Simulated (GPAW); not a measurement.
**NaTeH6O6F (R3): the O K absorption edge**

What does one-electron theory with a core hole give for the O K edge of NaTeH6O6F (R3)?

Program: GPAW 26.7.0. Level of theory: X-ray absorption from dipole matrix elements to empty bands, plane-wave PAW LDA. Results are calculated unless marked as measured.

### Step 1. The starting structure

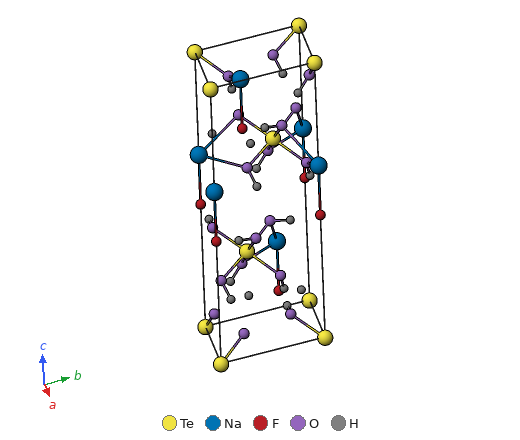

The starting structure, seen slightly off an axis (tellurium yellow, sodium blue, fluorine red, oxygen purple, hydrogen grey). This picture shows the conventional cell, with its axes. Bonds to atoms that aren't drawn are left out. Some periodic images of atoms are drawn too.

### Step 2. The field without a hole

The ground state comes first: it tells whether the system has a gap, which decides how the excited electron is treated.

The input, scf.py:

```python
import numpy as np
from ase import Atoms
from ase.parallel import parprint, paropen
from gpaw import GPAW, PW, FermiDirac, Mixer, MixerDif, setup_paths
from gpaw.test import gen
setup_paths.insert(0, '.')
gen('O', name='nch1s', xcname='LDA', corehole=(1, 0, 0), write_xml=True)
from gpaw.mpi import world
world.barrier()

atoms = Atoms('TeNaFO6H6',
    cell=[[3.05171598, 1.76190904, 4.49186429],
     [-3.05171598, 1.76190904, 4.49186429],
     [0, -3.52381808, 4.49186429]],
    scaled_positions=[[0.997182, 0.997182, 0.997182],
     [0.623782, 0.623782, 0.623782],
     [0.443863, 0.443863, 0.443863],
     [0.842299, 0.028994, 0.366075],
     [0.366075, 0.842299, 0.028994],
     [0.028994, 0.366075, 0.842299],
     [0.176437, 0.935205, 0.64306],
     [0.64306, 0.176437, 0.935205],
     [0.935205, 0.64306, 0.176437],
     [0.679367, 0.20118, 0.382191],
     [0.382191, 0.679367, 0.20118],
     [0.20118, 0.382191, 0.679367],
     [0.044963, 0.983524, 0.54478],
     [0.54478, 0.044963, 0.983524],
     [0.983524, 0.54478, 0.044963]],
    pbc=True)
atoms.calc = calc = GPAW(legacy_gpaw=True, mode=PW(500, force_complex_dtype=True), xc='LDA', setups={3: 'nch1s'},
    kpts={'size': (4, 4, 4), 'gamma': True}, occupations=FermiDirac(0.05),
    charge=0, mixer=Mixer(0.1, 5, 50), maxiter=150,
    convergence={'density': 0.0001, 'eigenstates': 1e-6}, txt='scf.txt')
energy = atoms.get_potential_energy() + calc.get_reference_energy()
ef = calc.get_fermi_level()
out = dict(energy=energy, fermi=ef, forces=atoms.get_forces().tolist())
parprint(f'all-electron energy {energy:.4f} eV, Fermi level {ef:.4f} eV')
ev = np.array([[calc.get_eigenvalues(k, s) for k in range(len(calc.get_ibz_k_points()))] for s in range(calc.get_number_of_spins())])
out['homo'], out['lumo'], out['counts'] = ev[ev < ef].max(), ev[ev > ef].min(), sorted(set((ev < ef).sum((0, 2)).tolist()))
out['filled'] = (ev[:, 0] < ef).sum(1).tolist()
import json
with paropen('out.json', 'w') as f:
    json.dump(out, f)
```

Started as:

```console
OMP_NUM_THREADS=1 mpirun -n 4 gpaw python scf.py
```

Numbers of over 12 decimals in the logs are rounded to 6 here.

What it wrote:

```text
Input parameters:
  convergence: {density: 0.0001,
                eigenstates: 1e-06}
  kpts: {gamma: True,
         size: (4, 4, 4)}
  maxiter: 150
  mixer: {backend: pulay,
          beta: 0.1,
          method: separate,
          nmaxold: 5,
          weight: 50}
  mode: {ecut: 500.0,
         force_complex_dtype: True,
         name: pw}
  occupations: {fixmagmom: False,
                name: fermi-dirac,
                width: 0.05}
  setups: {3: nch1s}

Initialize ...

[... PAW data sets ...]

Reference energy: -203975.385640  # eV

Spin-paired calculation

[... convergence settings ...]
Symmetries present (total): 1
  [... symmetry matrices ...]

64 k-points: 4 x 4 x 4 Monkhorst-Pack grid + [1/8,1/8,1/8]
36 k-points in the irreducible part of the Brillouin zone
       k-points in crystal coordinates                weights
   0:     0.00000000    0.00000000    0.00000000          1/64
   1:     0.00000000    0.00000000    0.25000000          2/64
   2:     0.00000000    0.00000000    0.50000000          1/64
   3:     0.00000000    0.25000000   -0.25000000          2/64
   4:     0.00000000    0.25000000    0.00000000          2/64
   5:     0.00000000    0.25000000    0.25000000          2/64
   6:     0.00000000    0.25000000    0.50000000          2/64
   7:     0.00000000    0.50000000    0.00000000          1/64
   8:     0.00000000    0.50000000    0.25000000          2/64
   9:     0.00000000    0.50000000    0.50000000          1/64
          ...
  35:     0.50000000    0.50000000    0.50000000          1/64

Wave functions: Plane wave expansion
  Cutoff energy: 500.000 eV
  Number of coefficients (min, max): 3658, 3701
  Pulay-stress correction: 0.000000 eV/Ang^3 (de/decut=0.000000)
  Using FFTW library
  Wavefunction extrapolation:
    Improved wavefunction reuse through dual PAW basis

Occupation numbers: Fermi-Dirac:
  width: 0.0500  # eV

Eigensolver
   Davidson(niter=2)

Densities:
  Coarse grid: 30*30*30 grid
  Fine grid: 60*60*60 grid
  Total Charge: 0.000000

Density mixing:
  Method: separate
  Backend: pulay
  Linear mixing parameter: 0.1
  old densities: 5
  Width of damping distribution: 1.1
  Damping of long wavelength oscillations: 50

[... Hamiltonian set-up ...]
Number of atoms: 15
Number of atomic orbitals: 45
Number of bands in calculation: 42
Number of valence electrons: 62
Bands to converge: occupied

... initialized

Initializing position-dependent things.

Density initialized from atomic densities
Creating initial wave functions:
  42 bands from LCAO basis set

                Te

                    O
                Na   H
          O
         H    O   O
              H F H H O
              H
            O

Atomic positions and initial magnetic moments

Positions:
   0 Te     0.000000    0.000000   13.437619    ( 0.0000,  0.0000,  0.0000)
   1 Na     0.000000   -0.000000    8.405832    ( 0.0000,  0.0000,  0.0000)
   2 F      0.000000    0.000000    5.981317    ( 0.0000,  0.0000,  0.0000)
   3 O      2.481976    0.245157    5.558089    ( 0.0000,  0.0000,  0.0000)
   4 O     -1.453300    2.026875    5.558089    ( 0.0000,  0.0000,  0.0000)
   5 O     -1.028675   -2.272033    5.558089    ( 0.0000,  0.0000,  0.0000)
   6 O     -2.315544   -0.307414    7.881883    ( 0.0000,  0.0000,  0.0000)
[...]
12 H     -2.864222   -0.107605    7.066902    ( 0.0000,  0.0000,  0.0000)
  13 H      1.525300   -2.426686    7.066902    ( 0.0000,  0.0000,  0.0000)
  14 H      1.338922    2.534291    7.066902    ( 0.0000,  0.0000,  0.0000)

Unit cell:
           periodic     x           y           z      points  spacing
  1. axis:    yes    3.051716    1.761909    4.491864    30     0.1640
  2. axis:    yes   -3.051716    1.761909    4.491864    30     0.1640
  3. axis:    yes    0.000000   -3.523818    4.491864    30     0.1640

  Lengths:   5.709128   5.709128   5.709128
  Angles:   64.624465  64.624465  64.624465

Effective grid spacing dv^(1/3) = 0.1751

iter:   1   -89.598026
iter:   2   -85.549973   -1.12  -0.83
iter:   3   -81.140620   -0.88  -0.94
iter:   4   -81.016543   -2.00  -1.30
iter:   5   -80.931712   -2.62  -1.56
iter:   6   -80.930746   -3.64  -2.47
iter:   7   -80.928767c  -3.59  -2.55
iter:   8   -80.929021c  -4.78  -2.89
iter:   9   -80.928489c  -4.22  -2.98
iter:  10   -80.928449c  -6.18c -3.45
iter:  11   -80.928435c  -5.84  -3.62
iter:  12   -80.928433c  -5.98  -3.94
iter:  13   -80.928430c  -6.89c -4.14c

Converged after 13 iterations.

Dipole moment: (-0.000000, -0.000000, 1.155092) |e|*Ang

Energy contributions relative to reference atoms: (reference = -203975.385640)

Kinetic:        +51.874429
Potential:      -50.797900
External:        +0.000000
XC:             -81.611812
Entropy (-ST):   -0.000000
Local:           -0.393146
SIC:             +0.000000
--------------------------
Free energy:    -80.928430
Extrapolated:   -80.928430

Showing only first 2 kpts
 Kpt  Band  Eigenvalues  Occupancy
  0    29     -0.47156    2.00000
  0    30     -0.45563    2.00000
  0    31      3.09561    0.00000
  0    32      7.13033    0.00000

  1    29     -0.43472    2.00000
  1    30     -0.38475    2.00000
  1    31      3.50009    0.00000
  1    32      7.06484    0.00000

Fermi level: 1.09631

Gap: 3.388 eV
Transition (v -> c):
  (s=0, k=28, n=30, [0.50, 0.00, 0.50]) -> (s=0, k=0, n=31, [0.00, 0.00, 0.00])
Direct/indirect transitions are different
Direct gap: 3.551 eV
Transition at: (s=0, k=0, n=30, [0.00, 0.00, 0.00])

Forces in eV/Ang:
  0 Te   -0.00000    0.00000   -0.11482
  1 Na   -0.00000    0.00000   -0.07053
  2 F    -0.00000   -0.00000   -0.02854
  3 O     0.54414    0.55752   -0.33025
  4 O    -0.75490    0.19248   -0.33025
  5 O     0.21076   -0.75000   -0.33025
  6 O     0.04090   -0.68895    0.75238
[...]
12 H    -0.27677    0.08851   -0.37934
 13 H     0.06173   -0.28394   -0.37934
 14 H     0.21504    0.19543   -0.37934
Scalar-relativistic atomic LDA calculation for O (Oxygen, Z=8)
Core hole in 1s state (1s occupation: 2.0)
300 radial gridpoints.
|------------------------------------------------|
|------------------------------------------------|
[... the atom generator's iteration count ...]

Energy contributions:
-------------------------
Kinetic:      +74.266897
XC:            -7.772280
Potential:   -141.018865
-------------------------
Total:        -74.524248

state      eigenvalue         ekin         rmax
-----------------------------------------------
1s^2.0 :   -18.772897    28.821965        0.130
2s^2.0 :    -0.872866     3.204810        0.874
2p^4.0 :    -0.337925     2.553337        0.813
-----------------------------------------------
(units: Bohr and Hartree)

Generating PAW setup
Kinetic energy of the core from tauc = 57.689706
Cutoffs:
rc(s)=1.300
rc(p)=1.130
rc(d)=1.170
rc(vbar)=1.300
rc(comp)=1.260
rc(nct)=1.300

Kinetic energy of the core states: 57.643930
Charge: 0.0
Core electrons: 2.0
Valence electrons: 6.0
Pseudo-core charge: 0.000776
Shape function alpha=6.299
Pseudo-electron charge 5.666261
state    eigenvalue         norm
--------------------------------
2s(2) :    -0.872866     1.079797
*s    :     0.127134
2p(4) :    -0.337925     0.876472
*p    :     0.662075
*d    :     0.000000
--------------------------------

Diagonalizing with gridspacing h=0.050

state   all-electron     PAW
-------------------------------
2s:      -0.872866    -0.873954
2p:      -0.337925    -0.341740
*d:                    0.050276
*f:                    0.077289
-------------------------------
all-electron energy -204056.3141 eV, Fermi level 1.0963 eV
```

The job ended after 23 s (4 MPI ranks of Intel Xeon Platinum 8488C (Sapphire Rapids), shared host; peak memory 0.29 GiB; 91 s of CPU time).

The mesh shows a gap of 3.39 eV, so the hole is first treated in a charged cell, without the excited electron.

### Step 3. Cell without a hole, the energy reference

The photon energy needs a difference of total energies, so the cell and mesh of the coming hole run are first run without a hole.

Edit scf.py of step 2 so:

```diff
@@ -11,5 +11,5 @@
 atoms = Atoms('TeNaFO6H6',
-    cell=[[3.05171598, 1.76190904, 4.49186429],
-     [-3.05171598, 1.76190904, 4.49186429],
-     [0, -3.52381808, 4.49186429]],
+    cell=[[0, -3.52381808, 4.49186429],
+     [3.05171598, 1.76190904, 4.49186429],
+     [-3.05171598, 1.76190904, 4.49186429]],
     scaled_positions=[[0.997182, 0.997182, 0.997182],
@@ -17,17 +17,17 @@
      [0.443863, 0.443863, 0.443863],
-     [0.842299, 0.028994, 0.366075],
      [0.366075, 0.842299, 0.028994],
      [0.028994, 0.366075, 0.842299],
-     [0.176437, 0.935205, 0.64306],
+     [0.842299, 0.028994, 0.366075],
      [0.64306, 0.176437, 0.935205],
      [0.935205, 0.64306, 0.176437],
-     [0.679367, 0.20118, 0.382191],
+     [0.176437, 0.935205, 0.64306],
      [0.382191, 0.679367, 0.20118],
      [0.20118, 0.382191, 0.679367],
-     [0.044963, 0.983524, 0.54478],
+     [0.679367, 0.20118, 0.382191],
      [0.54478, 0.044963, 0.983524],
-     [0.983524, 0.54478, 0.044963]],
+     [0.983524, 0.54478, 0.044963],
+     [0.044963, 0.983524, 0.54478]],
     pbc=True)
 atoms.calc = calc = GPAW(legacy_gpaw=True, mode=PW(500, force_complex_dtype=True), xc='LDA', setups={3: 'nch1s'},
-    kpts={'size': (4, 4, 4), 'gamma': True}, occupations=FermiDirac(0.05),
+    kpts={'size': (4, 4, 4), 'gamma': True}, occupations=FermiDirac(0.02),
     charge=0, mixer=Mixer(0.1, 5, 50), maxiter=150,
```

What it wrote:

```text
Input parameters:
  convergence: {density: 0.0001,
                eigenstates: 1e-06}
  kpts: {gamma: True,
         size: (4, 4, 4)}
  maxiter: 150
  mixer: {backend: pulay,
          beta: 0.1,
          method: separate,
          nmaxold: 5,
          weight: 50}
  mode: {ecut: 500.0,
         force_complex_dtype: True,
         name: pw}
  occupations: {fixmagmom: False,
                name: fermi-dirac,
[...]
2s(2) :    -0.872866     1.079797
*s    :     0.127134
2p(4) :    -0.337925     0.876472
*p    :     0.662075
*d    :     0.000000
--------------------------------

Diagonalizing with gridspacing h=0.050

state   all-electron     PAW
-------------------------------
2s:      -0.872866    -0.873954
2p:      -0.337925    -0.341740
*d:                    0.050276
*f:                    0.077289
-------------------------------
all-electron energy -204056.3141 eV, Fermi level 0.1813 eV
[key lines of the parts left out:]
Converged after 13 iterations.
Dipole moment: (-0.000000, -0.000000, 1.155092) |e|*Ang
Free energy:    -80.928430
Fermi level: 0.18131
```

Wall time 23 s (4 MPI ranks); peak memory 0.29 GiB.

Reference energy: -204056.314 eV with the cores included.

[end of part 1 of 2]

[Banner, clock and machine lines of the logs are left out without a mark of their own.]

[Logs are printed without paths, hosts, clocks, repeated set-up lines and the standing remarks that a program may print on its own settings, such as how far it seeks lower states.]

[Hosts, paths, dates, database ids (printed as entryN), source tags and the programs' standing remarks are cut or masked in the printed files.]

[Lists of maxima count a maximum above −3 eV only where it reaches 4 % of the highest in the window and stands out from its surroundings by 2 % of it (1.5 % where it reaches 55 %); shoulders and weaker maxima are passed over, and of the rest the first, up to two pre-edge ones and the few strongest are named.]
